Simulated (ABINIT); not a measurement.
TiFeH4

Input file:

```
# Pseudopotentials
pp_dirpath "./"
pseudos "Ti.GGA_PBE-JTH.xml, Fe.GGA_PBE-JTH.xml, H.GGA_PBE-JTH.xml"

# Structure
acell 7.1975314903 7.1975314903 7.1975314903
rprim
     0.0000000000     0.7071067812     0.7071067812
     0.7071067812     0.0000000000     0.7071067812
     0.7071067812     0.7071067812     0.0000000000
ntypat 3
znucl 22 26 1
natom 6
typat 1 2 3 3 3 3
xred
     0.0000000000     0.0000000000     0.0000000000
     0.7500000000     0.7500000000     0.7500000000
     0.8647621500     0.3784126200     0.3784126200
     0.3784126200     0.3784126200     0.3784126200
     0.3784126200     0.8647621500     0.3784126200
     0.3784126200     0.3784126200     0.8647621500
chkprim 0
chksymtnons 0
tolsym 1.0e-6

# Plane-wave basis
ecut 36.0
pawecutdg 58.0

# k points
kptopt 1
ngkpt 5 5 5
nshiftk 1
shiftk 0.0 0.0 0.0

# Exchange and correlation
ixc -497498
usekden 1
pawxcdev 0

# Bands and occupations
nband 21
occopt 3
tsmear 0.05 eV

# Spin
nsppol 2
spinat
     0.0000000000     0.0000000000     1.0000000000
     0.0000000000     0.0000000000     3.0000000000
     0.0000000000     0.0000000000     0.0000000000
     0.0000000000     0.0000000000     0.0000000000
     0.0000000000     0.0000000000     0.0000000000
     0.0000000000     0.0000000000     0.0000000000

# SCF cycle
nstep 100
tolvrs 1.0e-7

# Output
iomode 3
prtwf 0
prteig 0
prtebands 0
enunit 1
prtden 1
prtvha 1
prtvclmb 1
prtpot 1
```

Launched as:

```sh
abinit run.abi > log 2>&1
```

Below, planes, directions and counts refer to the conventional cell (a = 5.39 Å, b = 5.39 Å, c = 5.39 Å, α = 90.00°, β = 90.00°, γ = 90.00°).

Space group F-43m; a structure from a database of computed crystals, not necessarily the ambient phase; a generated structure, not necessarily the stable one; computed pressure about 3 GPa in this cell; spin-polarised.

These are results of ABINIT 10.8.3, ABINIT Kohn-Sham DFT of a periodic cell, r2SCAN, JTH PAW PBE v2.0, not measurements.

**Predict the valence pseudo-density and spin density between the atoms.**

Ti–H (2.24 Å): the density is about 0.24 e/Å³ at the midpoint.
Ti–Fe (2.33 Å): ρ is about 0.49 e/Å³ halfway.
The spin density sits on Fe: +1.6 μB (×4) in one cell of 24 atoms, with smaller moments on Ti (up to −0.38 μB): parallel moments on the main sites in this solution. The cell of the calculation (6 atoms) carries 1.2 μB of net spin moment.

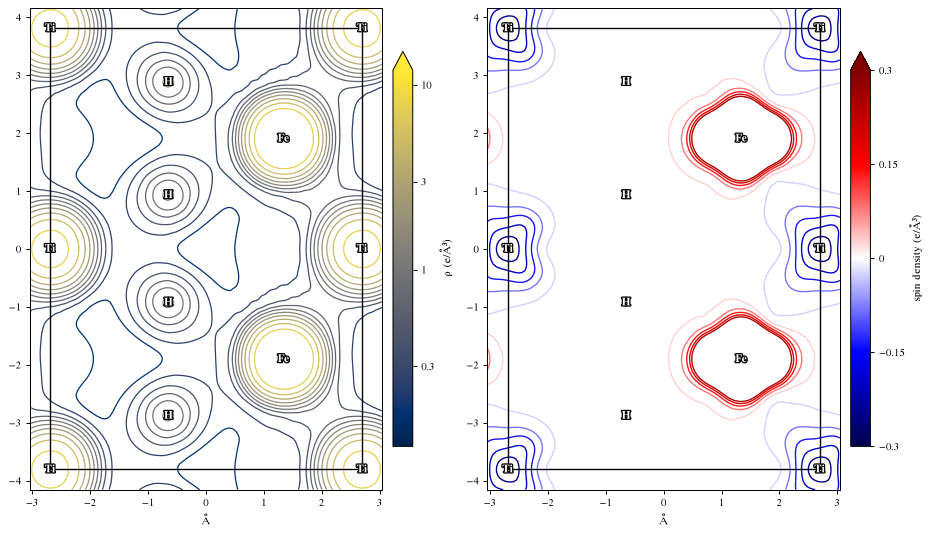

Computed valence pseudo-density and spin density on the (011) plane of the conventional cell, in this order. 

The density is the valence pseudo-density of a PAW calculation; it isn't the true density close to the nuclei.

The r2SCAN single point behind this (6 atoms in its input) took 6.5 min on one thread of Arm Neoverse V1. The host was shared with other jobs.
